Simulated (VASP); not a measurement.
## LaC2: pressure against volume, fitted and tested on a withheld row

System: LaC2, 1 La and 2 C in the cell, space group I4/mmm. From the study “LaC2: structure and properties in VASP”.

Method: r2SCAN with rVV10; plane waves and PAW (La, C) (VASP 6.6.1). Settings shared by all rows: PAW datasets (La, C), PAW release PBE 64, 7×7×7 k-mesh, ENCUT 520 eV, ISMEAR 0, SIGMA 0.05 eV. Spin-orbit coupling is left out, and with elements this heavy it would split and shift bands near the Fermi level. The k-sampling is coarse for a metal, so the Fermi level, pressures and the shape of the cell carry errors. With an odd electron count and no spin the cell is a metal by construction. No search among competing phases was made, and a listed structure need not be the one stable at ambient conditions. All values are for a static lattice at zero temperature.

Each row is one run; the cell is scaled evenly and the fractional positions agree within 0.0002.

Results; the value marked ? is withheld:

```csv
volume (Å³/atom),pressure (GPa)
15.912,9.07
16.251,5.72
16.589,2.71
16.928,0.00
17.266,-2.43
17.605,-4.67
17.944,?
```

Choose a law, fit it, and give the withheld pressure (volume = 17.944 Å³/atom).

**Law.** The bulk modulus is B = −dP/d ln V, and it changes with volume, so the pressure is fitted as a parabola in u = ln(V/16.928). In symbols, P = c0 + c1 u + c2 u², with pressure in GPa.

**Fit.** Least squares on 6 rows gives c0 = -0.0063444, c1 = -129.352 and c2 = 276.373.

```csv
volume (Å³/atom),u,computed,fit,computed − fit
15.912,-0.061896,9.07,9.059,0.011
16.251,-0.040815,5.72,5.733,-0.013
16.589,-0.020229,2.71,2.723,-0.013
16.928,0,0.00,-0.006,0.006
17.266,0.01977,-2.43,-2.456,0.026
17.605,0.039214,-4.67,-4.654,-0.016
```

At V = 16.928, where u = 0, the slope gives B = −dP/d ln V = 129 GPa. The fit crosses zero pressure at u = -4.9e-5, V = 16.93 Å³/atom.

Shape and fractional positions are held, so this modulus can lie above that of a cell free to relax.

**Prediction.** At volume = 17.944 Å³/atom, u = 0.058287, so the law predicts -6.607 GPa. The computed value is -6.70 GPa, 0.093 below the prediction (1.4 % of it). The row lies beyond the fitted rows, so this is an extrapolation. The miss is 6 times the rms residual of the fit, 0.016.

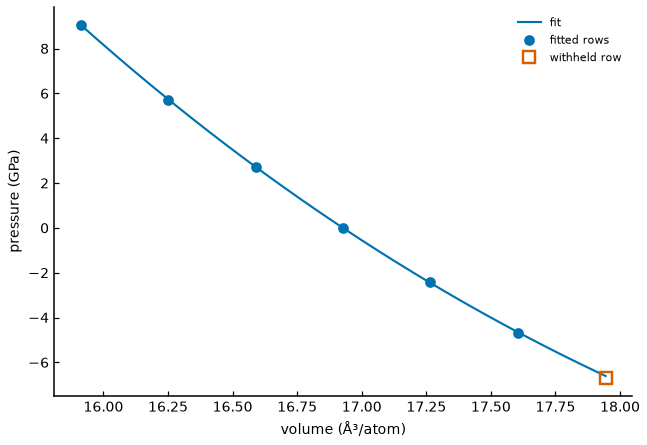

The rows, the fitted law and the withheld row.

Measured cost of this study's runs, whether or not they are used above (VASP, SCF, r2SCAN+rVV10, LaC2, 3 atoms, k-mesh 7×7×7, cutoff 520 eV): 7 runs, 2.3 to 4.4 min each, on 2 MPI ranks of AMD EPYC 7R43 (Zen 3), shared host.

[Lines on the potential files, build, host, timing and source positions are cut from VASP's logs without a mark.]

[Logs are printed without paths, hosts, clocks, repeated set-up lines and the standing remarks that a program may print on its own settings, such as how far it seeks lower states.]

[Hosts, paths, dates, database ids (printed as entryN), source tags and the programs' standing remarks are cut or masked in the printed files.]

[A measured line is paired with the nearest computed mode of its activity, which favours agreement.]

[In band tables of VASP the shares of atoms and orbitals are scaled to a sum of 1 inside the atoms' spheres.]
